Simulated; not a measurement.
**Si: field-gradient calculation**

- system: Si (8 atoms in the cell)
- method: DFT, PBE, plane-wave PAW, default files, scalar-relativistic, no spin polarisation

The structure derives from an entry of the Crystallography Open Database. Figures and captions count atoms from 1; the log counts them from 0 in places.

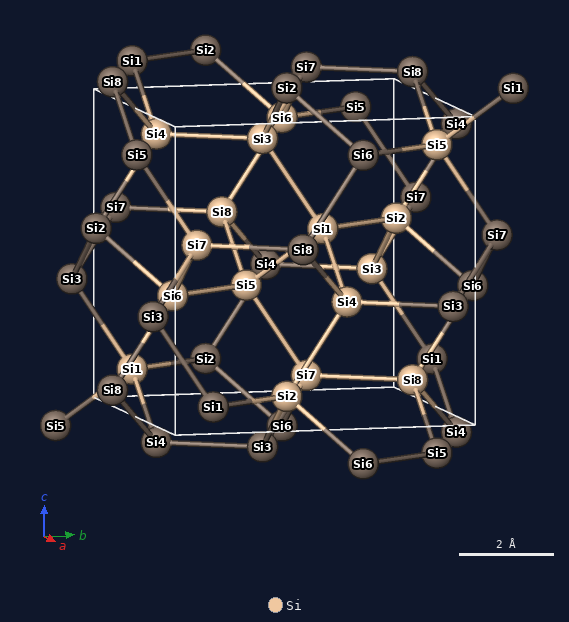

**Figure 1.** The structure as given in the input (ball-and-stick view of the cell 2 times as large as that of the calculation, set on its symmetry axes, seen slightly off an axis; neighbours outside the cell are drawn fainter; atoms are numbered from 1 in the order of the input). Near neighbours in the crystal (not all of them lie inside the picture): Si has 4 Si at 2.31 to 2.39 Å.

## Input
```yaml
crystal:
  lattice:
    - [-3.318, 3.318, 3.318]
    - [3.318, -3.318, 3.318]
    - [3.318, 3.318, -3.318]
  atoms:
    - { symbol: Si, position: [0.2006, 0.2006, 0.2006] }
    - { symbol: Si, position: [0.5, 0.0, 0.2994] }
    - { symbol: Si, position: [0.2994, 0.5, 0.0] }
    - { symbol: Si, position: [0.0, 0.2994, 0.5] }
    - { symbol: Si, position: [0.7994, 0.7994, 0.7994] }
    - { symbol: Si, position: [0.5, 0.0, 0.7006] }
    - { symbol: Si, position: [0.7006, 0.5, 0.0] }
    - { symbol: Si, position: [0.0, 0.7006, 0.5] }
kpoints:
  mp_grid: { grid: [7, 7, 7] }
scf:
  occupations: { method: fermi_dirac, width: 0.01 }
hamiltonian:
  xc: pbe
  pseudopotentials: { kind: paw }
output:
  forces: true
  stress: true
  populations: true
  efg: { contact_densities: true }
```

Run on 1 thread of Arm Neoverse V1, 24 GiB of memory available, shared host.

Launch command:
```bash
dft run input.yaml --threads 1 --pin off --max-ram 3072MiB --backend cpu --events-out ev --progress --plain --runs-dir out
```

## Output
```
Engine: dft, aarch64-unknown-linux-gnu
Pseudopotentials: kind: paw
Pseudopotential: Si, paw, valence charge 4, recommended cutoff 420 eV (normal), Si.paw
Functional definition: PBE
  parameter kappa = 0.804
  parameter beta = 0.06672455060314922
  exchange = pbe_x(kappa = kappa, mu = beta*pi^2/3)
  correlation = pbe_c(beta = beta)
Crystal: 8 atoms, lattice volume = 146.113 Å³
Basis set: ecut = 420 eV, 2899 PW (Γ), exchange–correlation on 80×80×80 points (8 copies of the dense FFT grid, shifted against one another)
Bands: 24, of which v1, the nominal top of the filled ones, is band 16 counted from 1 (15 counted from 0)
Symmetry: 24 space group operations
Space group: Ia-3 (ITA 206), of the structure as read, at distance tolerance 5.3e-5 Å
k-points: 24 of 343
Non-local potential: Si, projectors of the file, l = 0: 2, l = 1: 2, l = 2: 2
PAW form: soft (Blöchl's): semilocal exchange-correlation on the pseudo side does not see the compensation charge
PAW one-centre angular grid: Si, 110 points (default); XC on 64 Gauss nodes
Initial density: superposition of atomic densities (neutral atoms: chi_scale 0, normalization atom), corrected by the library's trained network
Initial wavefunctions: pseudopotential atomic-orbital guess
Functional: x = pbe(κ = 0.804, μ = 0.2195149727645171), c = pbe(β = 0.06672455060314922)
SCF iter   1: F=—  HF=-5085.201411 eV  |F-HF|=—  |Δ(HF+E_count)|=         —  Δρ=1.95e-3  dr2=7.72e-3  ethr=1.77e-3  ⟨swp⟩=7.4  Hψ=3416  notcnv=0
preconditioner: auto → Resta (q_TF=auto, 2.118 Å⁻¹)  ε∞=6.0  [insulator: Δε(μ)=0.028 eV  Ē_g=7.782 eV  σ=0.010 eV  W_gap=0.60  n_scr=18 (ndim 8)  ℏωp=17.4 eV  f_vac=0.000  D(μ)=1.16/eV (n_scr^D=0)  ε∞_Penn≈6.0]
SCF iter   2: F=—  HF=-5085.201681 eV  |F-HF|=—  |Δ(HF+E_count)|=   2.70e-4  Δρ=1.11e-3  dr2=2.40e-3  ethr=2.41e-5  ⟨swp⟩=2.5  Hψ=1250  notcnv=0  defer=49
SCF iter   3: F=—  HF=-5085.201609 eV  |F-HF|=—  |Δ(HF+E_count)|=   7.16e-5  Δρ=1.76e-4  dr2=4.10e-5  ethr=7.50e-6  ⟨swp⟩=2.6  Hψ=992  notcnv=0  defer=50
SCF iter   4: F=—  HF=-5085.201543 eV  |F-HF|=—  |Δ(HF+E_count)|=   6.64e-5  Δρ=4.37e-5  dr2=5.55e-6  ethr=1.28e-7  ⟨swp⟩=2.1  Hψ=885  notcnv=0  defer=50
SCF iter   5: F=—  HF=-5085.201542 eV  |F-HF|=—  |Δ(HF+E_count)|=   1.05e-6  Δρ=1.15e-5  dr2=2.88e-7  ethr=1.74e-8  ⟨swp⟩=2.6  Hψ=902  notcnv=0  defer=50
SCF iter   6: F=-5085.201542 eV  HF=-5085.201542 eV  |F-HF|=1.95e-10  |Δ(HF+E_count)|=   3.33e-8  Δρ=8.48e-7  dr2=9.45e-10  ethr=3.13e-10  ⟨swp⟩=9.2  Hψ=2443  notcnv=0
SCF 1 converged in 6 iterations: F = -5085.201542 eV  dr2 = 9.45e-10
  greatest PAW one-centre occupation: 0.638 electrons in one spin orbital (limit 2), on the Si atom at site 7 (counted from 0), in its partial waves of l = 0
```

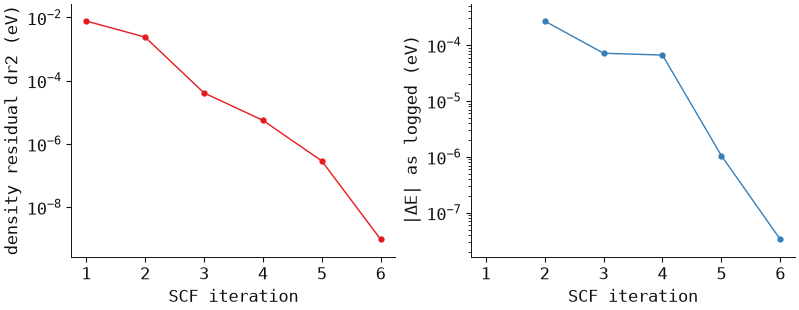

**Figure 2.** Convergence of the self-consistent field: density residual dr2 and size of the energy change against the SCF iteration. The residual falls at every step.

```
SCF converged after 6 iterations
Free energy (F): -5085.201542 eV
Harris-Foulkes:  -5085.201542 eV  (|F-HF|=1.95e-10)
Internal energy: -5085.201313 eV  (E = F + TS)
E sigma→0 (E₀):  -5085.201427 eV
Entropy (-TS):   -0.000229 eV (-0.029 meV/atom)
Fermi energy:    7.562174 eV
--- Per-component energies (eV) ---
  E_band       = 68.883664
  E_kinetic    = 323.139493
  E_local      = -144.212616  (includes V_loc(G=0)·N_el)
  E_nonlocal   = 207.052899
  E_hartree    = 38.530375
  E_xc         = -442.111469
  E_vxc        = -374.876238  (∫ρ·V_xc dr)
  E_paw        = -4101.684237  (= ΣΔE_a)
  E_vpaw       = -19.280789  (= ΣTr[D̂ρ^β])
  E_aug_tail   = 0.000051  (compensation charges beyond the density's cutoff)
  E_ewald      = -965.915810
  E_smearing   = -0.000229  (= −TS)
  E_closure    = 0.000000  (closes the sum)
  Σ components = -5085.201542   (vs F -5085.201542, Δ=0.00e0)
--- Forces (eV/Å), atoms counted from 1 ---
  atom   1  Si     0.16404123     0.16404123     0.16404123
  atom   2  Si    -0.16404123    -0.16404123     0.16404123
  atom   3  Si     0.16404123    -0.16404123    -0.16404123
  atom   4  Si    -0.16404123     0.16404123    -0.16404123
  atom   5  Si    -0.16404123    -0.16404123    -0.16404123
  atom   6  Si     0.16404123     0.16404123    -0.16404123
  atom   7  Si    -0.16404123     0.16404123     0.16404123
  atom   8  Si     0.16404123    -0.16404123     0.16404123
  max |Σ_I F_I| component: 8.33e-17 eV/Å
--- Stress (GPa, compression-positive) ---
        1.562381       0.000000       0.000000
        0.000000       1.562381      -0.000000
        0.000000      -0.000000       1.562381
  P = ⅓ Tr σ = 1.5624 GPa (15.624 kbar)
--- PAW observables at the nuclei: V_zz in 10²¹ V/m², potentials from the cell's mean, atoms counted from 1 ---
  atom   1  Si V_zz =    -1.453902   η = 0.0000   by run symmetry: allowed
            electrostatic potential = -1359.434924 V   contact ρ = 12811.707254 e/Å³
  atom   2  Si V_zz =    -1.453902   η = 0.0000   by run symmetry: allowed
            electrostatic potential = -1359.434924 V   contact ρ = 12811.707254 e/Å³
  atom   3  Si V_zz =    -1.453902   η = 0.0000   by run symmetry: allowed
            electrostatic potential = -1359.434924 V   contact ρ = 12811.707254 e/Å³
  atom   4  Si V_zz =    -1.453902   η = 0.0000   by run symmetry: allowed
            electrostatic potential = -1359.434924 V   contact ρ = 12811.707254 e/Å³
  atom   5  Si V_zz =    -1.453902   η = 0.0000   by run symmetry: allowed
            electrostatic potential = -1359.434924 V   contact ρ = 12811.707254 e/Å³
  atom   6  Si V_zz =    -1.453902   η = 0.0000   by run symmetry: allowed
            electrostatic potential = -1359.434924 V   contact ρ = 12811.707254 e/Å³
  atom   7  Si V_zz =    -1.453902   η = 0.0000   by run symmetry: allowed
            electrostatic potential = -1359.434924 V   contact ρ = 12811.707254 e/Å³
  atom   8  Si V_zz =    -1.453902   η = 0.0000   by run symmetry: allowed
            electrostatic potential = -1359.434924 V   contact ρ = 12811.707254 e/Å³
--- Band table (eV; the first three rows and the last of 24) ---
  k-point 0: bands = ["-5.1561", "-0.7519", "-0.4970", "-0.4970", "-0.4970", "1.1243", "1.1243", "1.1243", "2.5767", "2.5767", "3.5145", "3.5145", "3.5145", "6.1363", "6.1363", "6.6479", "9.1990", "9.1990", "9.1990", "11.2224", "11.2224", "11.2224", "13.0104", "13.0104"]
  k-point 1: bands = ["-5.0313", "-1.2363", "-0.9088", "-0.7649", "-0.2112", "0.9401", "1.3366", "1.5875", "2.4443", "2.8189", "3.8611", "3.9606", "4.1804", "5.5755", "5.7761", "6.4565", "9.2880", "9.7294", "9.9057", "10.3212", "10.4722", "10.8119", "12.2685", "12.8404"]
  k-point 2: bands = ["-4.6595", "-2.2239", "-1.2826", "-1.1586", "0.0246", "0.6069", "1.7423", "2.4686", "2.4864", "3.5381", "4.3096", "4.7462", "4.8563", "5.0921", "5.4755", "6.5135", "8.6724", "8.7864", "9.5184", "10.2529", "10.6845", "10.7453", "10.9764", "11.8497"]
  k-point 23: bands = ["-3.0976", "-2.7120", "-2.7078", "-1.2268", "-1.2236", "-0.8574", "1.9729", "3.5904", "3.6541", "4.2515", "4.7719", "5.2577", "5.2628", "7.0848", "7.5269", "7.5346", "7.5855", "9.4579", "9.4800", "10.1500", "10.4960", "10.9106", "11.0424", "11.1597"]
--- Löwdin populations: 8 sites ---
  site symbol       q [e]
     0     Si      3.9594
     1     Si      3.9594
     2     Si      3.9594
     3     Si      3.9594
     4     Si      3.9594
     5     Si      3.9594
     6     Si      3.9594
     7     Si      3.9594
  spilling = 0.010139 (of n_electrons = 32.000000)
```

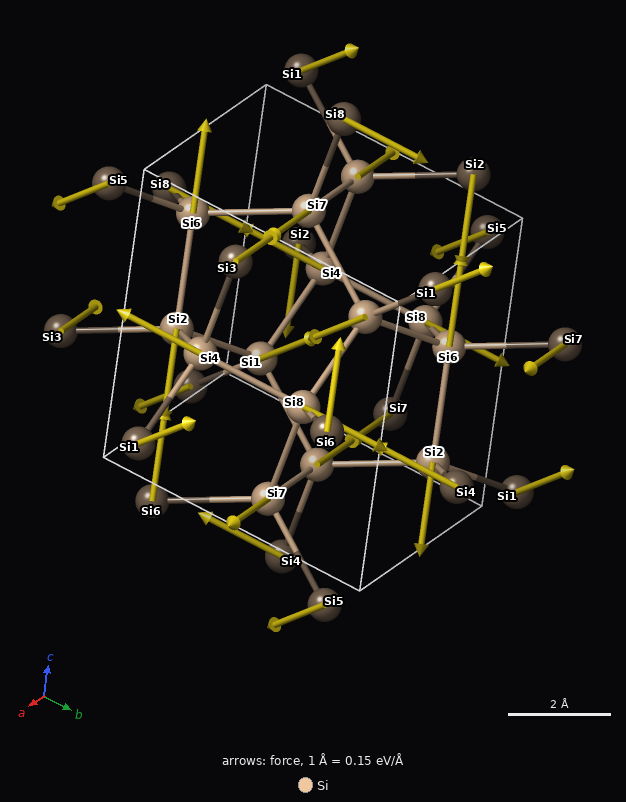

**Figure 3.** Forces on the atoms as yellow arrows (ball-and-stick view of the cell of the calculation, seen slightly off an axis; neighbours outside the cell are drawn fainter; atoms are numbered from 1 in the order of the input). The largest act on all 8 Si atoms (0.28 eV/Å). The geometry is not a stationary point of this energy.

## Summary

| quantity | value |
| --- | --- |
| outcome | converged |
| space group (tolerance 0.01 Å) | Ia-3 (206) |
| electrons treated | 32 |
| free energy | −5085.2015 eV |
| Fermi energy | 7.562 eV |
| pressure | 1.56 GPa |
| field gradient V_zz (10²¹ V/m²) | Si −1.45, Si −1.45, Si −1.45, Si −1.45, Si −1.45, Si −1.45, Si −1.45, Si −1.45 |
| largest force (length of the vector) | 0.284 eV/Å |
| wall time | 8.2 s |
| peak memory | 0.4 GiB |
